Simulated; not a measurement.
# AsH₂+ (triplet): SPW92, PBE, r2SCAN, PBE0 over a scan of the scale of all distances, cc-pVDZ

How well do these functionals follow the top wave-function level for AsH₂+ (triplet) over a scan of the scale of all distances?

Computed with an electronic-structure code, Gaussian basis. Level: cc-pVDZ, all electrons in the functionals.

To be run: SPW92, PBE, r2SCAN, PBE0, at 0.874; 1.000; 1.099; 1.278; 1.490; 1.764; 2.029; 2.424.

15 further runs of the same task are left out: 9 that didn't finish, 6 set aside as unsound or not needed.

## 1. The system

The geometry derives from a PBE0/def2-TZVP stationary point (not a proven minimum). All distances are scaled together. No spin-orbit coupling is included. The filled d shell of As may be among the frozen orbitals whatever the setting's name suggests; the logs give the count.

3 atoms, charge 1, spin multiplicity 3.

Atoms are counted from 1 here; the program's logs count them from 0.

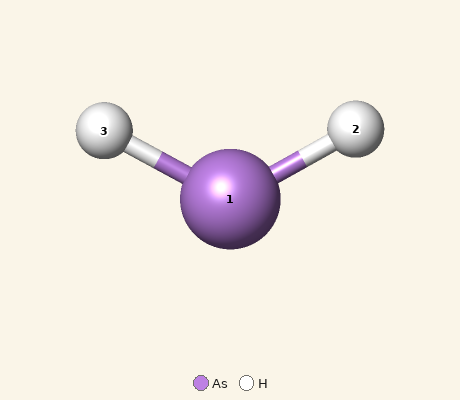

The structure; arsenic purple, hydrogen white; atoms are numbered from 1 in the order of the file.

Coordinates:

```xyz
3

As    0.0000   -0.0191    0.0000
H     0.0000    0.7098   -1.3240
H     0.0000    0.7098    1.3240
```

No dispersion term is added.

The geometry shown and the zero of energy belong to the point 1.000. The yardstick, FCI, and other wave-function levels (R restricted, U unrestricted, valence and pair active spaces) come from earlier runs.

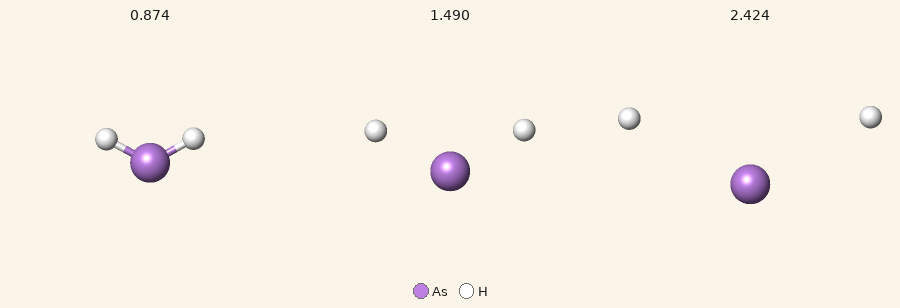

Three points of the scan; sticks are drawn by distance.

## 2. SPW92, 0.874

Contents of in.yaml:

```yaml
crystal:
  periodic: [false, false, false]
  atoms:
    - {symbol: As, position_ang: [0.000000, -0.016692, 0.000000]}
    - {symbol: H, position_ang: [0.000000, 0.620362, -1.157186]}
    - {symbol: H, position_ang: [0.000000, 0.620362, 1.157186]}
basis:
  gaussian: {orbitals: cc-pVDZ}
total_charge: 1
magnetization: {spin_polarized: true, initial_magnetization: 2}
hamiltonian: {xc: {name: SPW92}}
```

Command:

```console
> dft run in.yaml --threads 1 --pin off --events-out ev --progress --plain --max-ram 2393MiB
```

Log (excerpt; [...] marks lines left out):

```text
Functional definition: SPW92
  name "SPW92"
  cite "Dirac, Proc. Camb. Phil. Soc. 26, 376 (1930) doi:10.1017/S0305004100016108"
  cite "Slater, Phys. Rev. 81, 385 (1951) doi:10.1103/PhysRev.81.385"
  cite "Perdew & Wang, Phys. Rev. B 45, 13244 (1992) doi:10.1103/PhysRevB.45.13244"
[...]
415 factors; integrals over basis functions are off by at most 1.1e-3 eV
[...]
mean field -60770.05000844 eV, -2233.2581463909 hartree, gradient 3.1e-5 eV, S^2 2.001105; 0 other end points of the search recorded, 0 dependent functions left out
reference -60770.05002979 eV, -2233.2581471753 hartree; 18, 16 occupied and 19, 21 virtual orbitals, 415 factors
Total energy: -60770.05002979 eV, -2233.2581471753 hartree
```

Wall time 0.3 s (1 thread of Intel Xeon 6975P-C, shared host).

From the report: ⟨S²⟩ of the determinant 2.001 (pure triplet: 2.00).

## 3. SPW92, 1.000

Contents of in.yaml:

```yaml
crystal:
  periodic: [false, false, false]
  atoms:
    - {symbol: As, position_ang: [0.000000, -0.019098, 0.000000]}
    - {symbol: H, position_ang: [0.000000, 0.709797, -1.324011]}
    - {symbol: H, position_ang: [0.000000, 0.709797, 1.324011]}
basis:
  gaussian: {orbitals: cc-pVDZ}
total_charge: 1
magnetization: {spin_polarized: true, initial_magnetization: 2}
hamiltonian: {xc: {name: SPW92}}
```

The command is unchanged.

Log (excerpt; [...] marks lines left out):

```text
Functional definition: SPW92
  name "SPW92"
  cite "Dirac, Proc. Camb. Phil. Soc. 26, 376 (1930) doi:10.1017/S0305004100016108"
  cite "Slater, Phys. Rev. 81, 385 (1951) doi:10.1103/PhysRev.81.385"
  cite "Perdew & Wang, Phys. Rev. B 45, 13244 (1992) doi:10.1103/PhysRevB.45.13244"
[...]
415 factors; integrals over basis functions are off by at most 1.2e-3 eV
[...]
mean field -60771.09843314 eV, -2233.2966752881 hartree, gradient 3.5e-6 eV, S^2 2.000923; 0 other end points of the search recorded, 0 dependent functions left out
reference -60771.09845485 eV, -2233.2966760858 hartree; 18, 16 occupied and 19, 21 virtual orbitals, 415 factors
Total energy: -60771.09845485 eV, -2233.2966760858 hartree
```

It took 0.3 s on 1 thread of Intel Xeon 6975P-C, shared host.

From the report: ⟨S²⟩ of the determinant 2.001 (pure triplet: 2.00).

## 4. SPW92, 1.099

Contents of in.yaml:

```yaml
crystal:
  periodic: [false, false, false]
  atoms:
    - {symbol: As, position_ang: [0.000000, -0.020989, 0.000000]}
    - {symbol: H, position_ang: [0.000000, 0.780067, -1.455088]}
    - {symbol: H, position_ang: [0.000000, 0.780067, 1.455088]}
basis:
  gaussian: {orbitals: cc-pVDZ}
total_charge: 1
magnetization: {spin_polarized: true, initial_magnetization: 2}
hamiltonian: {xc: {name: SPW92}}
```

The command is unchanged.

Log (excerpt; [...] marks lines left out):

```text
Functional definition: SPW92
  name "SPW92"
  cite "Dirac, Proc. Camb. Phil. Soc. 26, 376 (1930) doi:10.1017/S0305004100016108"
  cite "Slater, Phys. Rev. 81, 385 (1951) doi:10.1103/PhysRev.81.385"
  cite "Perdew & Wang, Phys. Rev. B 45, 13244 (1992) doi:10.1103/PhysRevB.45.13244"
[...]
417 factors; integrals over basis functions are off by at most 9.1e-4 eV
[...]
mean field -60770.91388277 eV, -2233.2898931870 hartree, gradient 7.7e-7 eV, S^2 2.000747; 0 other end points of the search recorded, 0 dependent functions left out
reference -60770.91390487 eV, -2233.2898939989 hartree; 18, 16 occupied and 19, 21 virtual orbitals, 417 factors
Total energy: -60770.91390487 eV, -2233.2898939989 hartree
```

Wall time 0.33 s (1 thread of Intel Xeon 6975P-C, shared host).

From the report: ⟨S²⟩ of the determinant 2.001 (pure triplet: 2.00).

From 1.000: +4.3 kcal/mol.

## 5. SPW92, 1.278

Contents of in.yaml:

```yaml
crystal:
  periodic: [false, false, false]
  atoms:
    - {symbol: As, position_ang: [0.000000, -0.024407, 0.000000]}
    - {symbol: H, position_ang: [0.000000, 0.907120, -1.692086]}
    - {symbol: H, position_ang: [0.000000, 0.907120, 1.692086]}
basis:
  gaussian: {orbitals: cc-pVDZ}
total_charge: 1
magnetization: {spin_polarized: true, initial_magnetization: 2}
hamiltonian: {xc: {name: SPW92}}
```

Launched as before.

Log (excerpt; [...] marks lines left out):

```text
Functional definition: SPW92
  name "SPW92"
  cite "Dirac, Proc. Camb. Phil. Soc. 26, 376 (1930) doi:10.1017/S0305004100016108"
  cite "Slater, Phys. Rev. 81, 385 (1951) doi:10.1103/PhysRev.81.385"
  cite "Perdew & Wang, Phys. Rev. B 45, 13244 (1992) doi:10.1103/PhysRevB.45.13244"
[...]
419 factors; integrals over basis functions are off by at most 1.1e-3 eV
[...]
mean field -60769.78957692 eV, -2233.2485757089 hartree, gradient 8.8e-6 eV, S^2 2.000782; 0 other end points of the search recorded, 0 dependent functions left out
reference -60769.78959868 eV, -2233.2485765086 hartree; 18, 16 occupied and 19, 21 virtual orbitals, 419 factors
Total energy: -60769.78959868 eV, -2233.2485765086 hartree
```

Wall time 0.33 s (1 thread of Intel Xeon 6975P-C, shared host).

From the report: ⟨S²⟩ of the determinant 2.001 (pure triplet: 2.00).

From 1.000: +30.2 kcal/mol.

## 6. SPW92, 1.490

Contents of in.yaml:

```yaml
crystal:
  periodic: [false, false, false]
  atoms:
    - {symbol: As, position_ang: [0.000000, -0.028456, 0.000000]}
    - {symbol: H, position_ang: [0.000000, 1.057597, -1.972776]}
    - {symbol: H, position_ang: [0.000000, 1.057597, 1.972776]}
basis:
  gaussian: {orbitals: cc-pVDZ}
total_charge: 1
magnetization: {spin_polarized: true, initial_magnetization: 2}
hamiltonian: {xc: {name: SPW92}}
```

Same command.

Log (excerpt; [...] marks lines left out):

```text
Functional definition: SPW92
  name "SPW92"
  cite "Dirac, Proc. Camb. Phil. Soc. 26, 376 (1930) doi:10.1017/S0305004100016108"
  cite "Slater, Phys. Rev. 81, 385 (1951) doi:10.1103/PhysRev.81.385"
  cite "Perdew & Wang, Phys. Rev. B 45, 13244 (1992) doi:10.1103/PhysRevB.45.13244"
[...]
413 factors; integrals over basis functions are off by at most 1.4e-3 eV
[...]
mean field -60768.25084746 eV, -2233.1920284443 hartree, gradient 2.4e-5 eV, S^2 2.003224; 7 other end points of the search recorded, 0 dependent functions left out
reference -60768.25086906 eV, -2233.1920292382 hartree; 18, 16 occupied and 19, 21 virtual orbitals, 413 factors
Total energy: -60768.25086906 eV, -2233.1920292382 hartree
```

Wall time 0.57 s (1 thread of Intel Xeon 6975P-C, shared host).

From the report: ⟨S²⟩ of the determinant 2.003 (pure triplet: 2.00).

From 1.000: +65.7 kcal/mol.

## 7. SPW92, 1.764

Contents of in.yaml:

```yaml
crystal:
  periodic: [false, false, false]
  atoms:
    - {symbol: As, position_ang: [0.000000, -0.033689, 0.000000]}
    - {symbol: H, position_ang: [0.000000, 1.252082, -2.335555]}
    - {symbol: H, position_ang: [0.000000, 1.252082, 2.335555]}
basis:
  gaussian: {orbitals: cc-pVDZ}
total_charge: 1
magnetization: {spin_polarized: true, initial_magnetization: 2}
hamiltonian: {xc: {name: SPW92}}
```

Same command.

Log (excerpt; [...] marks lines left out):

```text
Functional definition: SPW92
  name "SPW92"
  cite "Dirac, Proc. Camb. Phil. Soc. 26, 376 (1930) doi:10.1017/S0305004100016108"
  cite "Slater, Phys. Rev. 81, 385 (1951) doi:10.1103/PhysRev.81.385"
  cite "Perdew & Wang, Phys. Rev. B 45, 13244 (1992) doi:10.1103/PhysRevB.45.13244"
[...]
417 factors; integrals over basis functions are off by at most 6.4e-4 eV
[...]
mean field -60766.63340107 eV, -2233.1325883859 hartree, gradient 2.1e-6 eV, S^2 2.275349; 25 other end points of the search recorded, 0 dependent functions left out
reference -60766.63342395 eV, -2233.1325892267 hartree; 18, 16 occupied and 19, 21 virtual orbitals, 417 factors
Total energy: -60766.63342395 eV, -2233.1325892267 hartree
```

Run time: 1.4 s. Hardware: 1 thread of Intel Xeon 6975P-C, shared host.

From the report: ⟨S²⟩ of the determinant 2.275 (pure triplet: 2.00).

From 1.000: +103.0 kcal/mol.

## 8. SPW92, 2.029

Contents of in.yaml:

```yaml
crystal:
  periodic: [false, false, false]
  atoms:
    - {symbol: As, position_ang: [0.000000, -0.038750, 0.000000]}
    - {symbol: H, position_ang: [0.000000, 1.440178, -2.686418]}
    - {symbol: H, position_ang: [0.000000, 1.440178, 2.686418]}
basis:
  gaussian: {orbitals: cc-pVDZ}
total_charge: 1
magnetization: {spin_polarized: true, initial_magnetization: 2}
hamiltonian: {xc: {name: SPW92}}
```

Launched as before.

Log (excerpt; [...] marks lines left out):

```text
Functional definition: SPW92
  name "SPW92"
  cite "Dirac, Proc. Camb. Phil. Soc. 26, 376 (1930) doi:10.1017/S0305004100016108"
  cite "Slater, Phys. Rev. 81, 385 (1951) doi:10.1103/PhysRev.81.385"
  cite "Perdew & Wang, Phys. Rev. B 45, 13244 (1992) doi:10.1103/PhysRevB.45.13244"
[...]
419 factors; integrals over basis functions are off by at most 2.2e-4 eV
[...]
mean field -60765.92104776 eV, -2233.1064098846 hartree, gradient 3.6e-6 eV, S^2 2.732116; 26 other end points of the search recorded, 0 dependent functions left out
reference -60765.92107322 eV, -2233.1064108202 hartree; 18, 16 occupied and 19, 21 virtual orbitals, 419 factors
Total energy: -60765.92107322 eV, -2233.1064108202 hartree
```

It took 2 s on 1 thread of Intel Xeon 6975P-C, shared host.

From the report: ⟨S²⟩ of the determinant 2.732 (pure triplet: 2.00). The determinant is far from a pure spin state, so its energy mixes those of several spin states (harmless only where they are near-degenerate, as at dissociation).

From 1.000: +119.4 kcal/mol.

## 9. SPW92, 2.424

Contents of in.yaml:

```yaml
crystal:
  periodic: [false, false, false]
  atoms:
    - {symbol: As, position_ang: [0.000000, -0.046294, 0.000000]}
    - {symbol: H, position_ang: [0.000000, 1.720548, -3.209403]}
    - {symbol: H, position_ang: [0.000000, 1.720548, 3.209403]}
basis:
  gaussian: {orbitals: cc-pVDZ}
total_charge: 1
magnetization: {spin_polarized: true, initial_magnetization: 2}
hamiltonian: {xc: {name: SPW92}}
```

Launched as before.

Log (excerpt; [...] marks lines left out):

```text
Functional definition: SPW92
  name "SPW92"
  cite "Dirac, Proc. Camb. Phil. Soc. 26, 376 (1930) doi:10.1017/S0305004100016108"
  cite "Slater, Phys. Rev. 81, 385 (1951) doi:10.1103/PhysRev.81.385"
  cite "Perdew & Wang, Phys. Rev. B 45, 13244 (1992) doi:10.1103/PhysRevB.45.13244"
[...]
419 factors; integrals over basis functions are off by at most 2.2e-4 eV
[...]
mean field -60765.49383322 eV, -2233.0907100398 hartree, gradient 2.5e-6 eV, S^2 2.912151; 22 other end points of the search recorded, 0 dependent functions left out
reference -60765.49386244 eV, -2233.0907111135 hartree; 18, 16 occupied and 19, 21 virtual orbitals, 419 factors
Total energy: -60765.49386244 eV, -2233.0907111135 hartree
```

It took 2.8 s on 1 thread of Intel Xeon 6975P-C, shared host.

From the report: ⟨S²⟩ of the determinant 2.912 (pure triplet: 2.00). The determinant is far from a pure spin state, so its energy mixes those of several spin states (harmless only where they are near-degenerate, as at dissociation).

From 1.000: +129.2 kcal/mol.

## 10. PBE, 0.874

Contents of in.yaml:

```yaml
crystal:
  periodic: [false, false, false]
  atoms:
    - {symbol: As, position_ang: [0.000000, -0.016692, 0.000000]}
    - {symbol: H, position_ang: [0.000000, 0.620362, -1.157186]}
    - {symbol: H, position_ang: [0.000000, 0.620362, 1.157186]}
basis:
  gaussian: {orbitals: cc-pVDZ}
total_charge: 1
magnetization: {spin_polarized: true, initial_magnetization: 2}
hamiltonian: {xc: {name: PBE}}
output: {orbitals: {seedname: orbitals}}
```

Same command.

Log (excerpt; [...] marks lines left out):

```text
Functional definition: PBE
  name "PBE"
  cite "Perdew, Burke & Ernzerhof, Phys. Rev. Lett. 77, 3865 (1996) doi:10.1103/PhysRevLett.77.3865"
  parent pbe
[...]
415 factors; integrals over basis functions are off by at most 1.1e-3 eV
[...]
mean field -60851.31913447 eV, -2236.2447316861 hartree, gradient 4.7e-6 eV, S^2 2.001928; 0 other end points of the search recorded, 0 dependent functions left out
reference -60851.31915993 eV, -2236.2447326219 hartree; 18, 16 occupied and 19, 21 virtual orbitals, 415 factors
Total energy: -60851.31915993 eV, -2236.2447326219 hartree
```

It took 0.45 s on 1 thread of Intel Xeon 6975P-C, shared host.

From the report: ⟨S²⟩ of the determinant 2.002 (pure triplet: 2.00).

## 11. PBE, 1.000

Contents of in.yaml:

```yaml
crystal:
  periodic: [false, false, false]
  atoms:
    - {symbol: As, position_ang: [0.000000, -0.019098, 0.000000]}
    - {symbol: H, position_ang: [0.000000, 0.709797, -1.324011]}
    - {symbol: H, position_ang: [0.000000, 0.709797, 1.324011]}
basis:
  gaussian: {orbitals: cc-pVDZ}
total_charge: 1
magnetization: {spin_polarized: true, initial_magnetization: 2}
hamiltonian: {xc: {name: PBE}}
output: {orbitals: {seedname: orbitals}}
```

Same command.

Log (excerpt; [...] marks lines left out):

```text
Functional definition: PBE
  name "PBE"
  cite "Perdew, Burke & Ernzerhof, Phys. Rev. Lett. 77, 3865 (1996) doi:10.1103/PhysRevLett.77.3865"
  parent pbe
[...]
415 factors; integrals over basis functions are off by at most 1.2e-3 eV
[...]
mean field -60852.36469211 eV, -2236.2831552208 hartree, gradient 1.0e-5 eV, S^2 2.001597; 0 other end points of the search recorded, 0 dependent functions left out
reference -60852.36471772 eV, -2236.2831561621 hartree; 18, 16 occupied and 19, 21 virtual orbitals, 415 factors
Total energy: -60852.36471772 eV, -2236.2831561621 hartree
```

Wall time 0.42 s (1 thread of Intel Xeon 6975P-C, shared host).

From the report: ⟨S²⟩ of the determinant 2.002 (pure triplet: 2.00).

## 12. PBE, 1.099

Contents of in.yaml:

```yaml
crystal:
  periodic: [false, false, false]
  atoms:
    - {symbol: As, position_ang: [0.000000, -0.020989, 0.000000]}
    - {symbol: H, position_ang: [0.000000, 0.780067, -1.455088]}
    - {symbol: H, position_ang: [0.000000, 0.780067, 1.455088]}
basis:
  gaussian: {orbitals: cc-pVDZ}
total_charge: 1
magnetization: {spin_polarized: true, initial_magnetization: 2}
hamiltonian: {xc: {name: PBE}}
output: {orbitals: {seedname: orbitals}}
```

Launched as before.

Log (excerpt; [...] marks lines left out):

```text
Functional definition: PBE
  name "PBE"
  cite "Perdew, Burke & Ernzerhof, Phys. Rev. Lett. 77, 3865 (1996) doi:10.1103/PhysRevLett.77.3865"
  parent pbe
[...]
417 factors; integrals over basis functions are off by at most 9.1e-4 eV
[...]
mean field -60852.17295776 eV, -2236.2761091132 hartree, gradient 3.0e-5 eV, S^2 2.001336; 0 other end points of the search recorded, 0 dependent functions left out
reference -60852.17298375 eV, -2236.2761100684 hartree; 18, 16 occupied and 19, 21 virtual orbitals, 417 factors
Total energy: -60852.17298375 eV, -2236.2761100684 hartree
```

It took 0.45 s on 1 thread of Intel Xeon 6975P-C, shared host.

From the report: ⟨S²⟩ of the determinant 2.001 (pure triplet: 2.00).

From 1.000: +4.4 kcal/mol.

## 13. PBE, 1.278

Contents of in.yaml:

```yaml
crystal:
  periodic: [false, false, false]
  atoms:
    - {symbol: As, position_ang: [0.000000, -0.024407, 0.000000]}
    - {symbol: H, position_ang: [0.000000, 0.907120, -1.692086]}
    - {symbol: H, position_ang: [0.000000, 0.907120, 1.692086]}
basis:
  gaussian: {orbitals: cc-pVDZ}
total_charge: 1
magnetization: {spin_polarized: true, initial_magnetization: 2}
hamiltonian: {xc: {name: PBE}}
output: {orbitals: {seedname: orbitals}}
```

Launched as before.

Log (excerpt; [...] marks lines left out):

```text
Functional definition: PBE
  name "PBE"
  cite "Perdew, Burke & Ernzerhof, Phys. Rev. Lett. 77, 3865 (1996) doi:10.1103/PhysRevLett.77.3865"
  parent pbe
[...]
419 factors; integrals over basis functions are off by at most 1.1e-3 eV
[...]
mean field -60851.04081246 eV, -2236.2345035408 hartree, gradient 6.7e-6 eV, S^2 2.002078; 0 other end points of the search recorded, 0 dependent functions left out
reference -60851.04083801 eV, -2236.2345044799 hartree; 18, 16 occupied and 19, 21 virtual orbitals, 419 factors
Total energy: -60851.04083801 eV, -2236.2345044799 hartree
```

Run time: 0.48 s. Hardware: 1 thread of Intel Xeon 6975P-C, shared host.

From the report: ⟨S²⟩ of the determinant 2.002 (pure triplet: 2.00).

From 1.000: +30.5 kcal/mol.

## 14. PBE, 1.490

Contents of in.yaml:

```yaml
crystal:
  periodic: [false, false, false]
  atoms:
    - {symbol: As, position_ang: [0.000000, -0.028456, 0.000000]}
    - {symbol: H, position_ang: [0.000000, 1.057597, -1.972776]}
    - {symbol: H, position_ang: [0.000000, 1.057597, 1.972776]}
basis:
  gaussian: {orbitals: cc-pVDZ}
total_charge: 1
magnetization: {spin_polarized: true, initial_magnetization: 2}
hamiltonian: {xc: {name: PBE}}
output: {orbitals: {seedname: orbitals}}
```

Launched as before.

Log (excerpt; [...] marks lines left out):

```text
Functional definition: PBE
  name "PBE"
  cite "Perdew, Burke & Ernzerhof, Phys. Rev. Lett. 77, 3865 (1996) doi:10.1103/PhysRevLett.77.3865"
  parent pbe
[...]
413 factors; integrals over basis functions are off by at most 1.4e-3 eV
[...]
mean field -60849.51857018 eV, -2236.1785621690 hartree, gradient 5.5e-6 eV, S^2 2.011707; 7 other end points of the search recorded, 0 dependent functions left out
reference -60849.51859517 eV, -2236.1785630873 hartree; 18, 16 occupied and 19, 21 virtual orbitals, 413 factors
Total energy: -60849.51859517 eV, -2236.1785630873 hartree
```

Run time: 1.1 s. Hardware: 1 thread of Intel Xeon 6975P-C, shared host.

From the report: ⟨S²⟩ of the determinant 2.012 (pure triplet: 2.00).

From 1.000: +65.6 kcal/mol.

## 15. PBE, 1.764

Contents of in.yaml:

```yaml
crystal:
  periodic: [false, false, false]
  atoms:
    - {symbol: As, position_ang: [0.000000, -0.033689, 0.000000]}
    - {symbol: H, position_ang: [0.000000, 1.252082, -2.335555]}
    - {symbol: H, position_ang: [0.000000, 1.252082, 2.335555]}
basis:
  gaussian: {orbitals: cc-pVDZ}
total_charge: 1
magnetization: {spin_polarized: true, initial_magnetization: 2}
hamiltonian: {xc: {name: PBE}}
output: {orbitals: {seedname: orbitals}}
```

Same command.

Log (excerpt; [...] marks lines left out):

```text
Functional definition: PBE
  name "PBE"
  cite "Perdew, Burke & Ernzerhof, Phys. Rev. Lett. 77, 3865 (1996) doi:10.1103/PhysRevLett.77.3865"
  parent pbe
[...]
417 factors; integrals over basis functions are off by at most 6.4e-4 eV
[...]
mean field -60848.16076829 eV, -2236.1286638701 hartree, gradient 1.4e-6 eV, S^2 2.602477; 25 other end points of the search recorded, 0 dependent functions left out
reference -60848.16079655 eV, -2236.1286649084 hartree; 18, 16 occupied and 19, 21 virtual orbitals, 417 factors
Total energy: -60848.16079655 eV, -2236.1286649084 hartree
```

It took 2.8 s on 1 thread of Intel Xeon 6975P-C, shared host.

From the report: ⟨S²⟩ of the determinant 2.602 (pure triplet: 2.00). The determinant is far from a pure spin state, so its energy mixes those of several spin states (harmless only where they are near-degenerate, as at dissociation).

From 1.000: +96.9 kcal/mol.

## 16. PBE, 2.029

Contents of in.yaml:

```yaml
crystal:
  periodic: [false, false, false]
  atoms:
    - {symbol: As, position_ang: [0.000000, -0.038750, 0.000000]}
    - {symbol: H, position_ang: [0.000000, 1.440178, -2.686418]}
    - {symbol: H, position_ang: [0.000000, 1.440178, 2.686418]}
basis:
  gaussian: {orbitals: cc-pVDZ}
total_charge: 1
magnetization: {spin_polarized: true, initial_magnetization: 2}
hamiltonian: {xc: {name: PBE}}
output: {orbitals: {seedname: orbitals}}
```

Same command.

Log (excerpt; [...] marks lines left out):

```text
Functional definition: PBE
  name "PBE"
  cite "Perdew, Burke & Ernzerhof, Phys. Rev. Lett. 77, 3865 (1996) doi:10.1103/PhysRevLett.77.3865"
  parent pbe
[...]
419 factors; integrals over basis functions are off by at most 2.2e-4 eV
[...]
mean field -60847.68288638 eV, -2236.1111020337 hartree, gradient 1.3e-5 eV, S^2 2.859496; 18 other end points of the search recorded, 0 dependent functions left out
reference -60847.68291840 eV, -2236.1111032105 hartree; 18, 16 occupied and 19, 21 virtual orbitals, 419 factors
Total energy: -60847.68291840 eV, -2236.1111032105 hartree
```

It took 3.6 s on 1 thread of Intel Xeon 6975P-C, shared host.

From the report: ⟨S²⟩ of the determinant 2.859 (pure triplet: 2.00). The determinant is far from a pure spin state, so its energy mixes those of several spin states (harmless only where they are near-degenerate, as at dissociation).

From 1.000: +108.0 kcal/mol.

(Continued in part 2 of 3.)
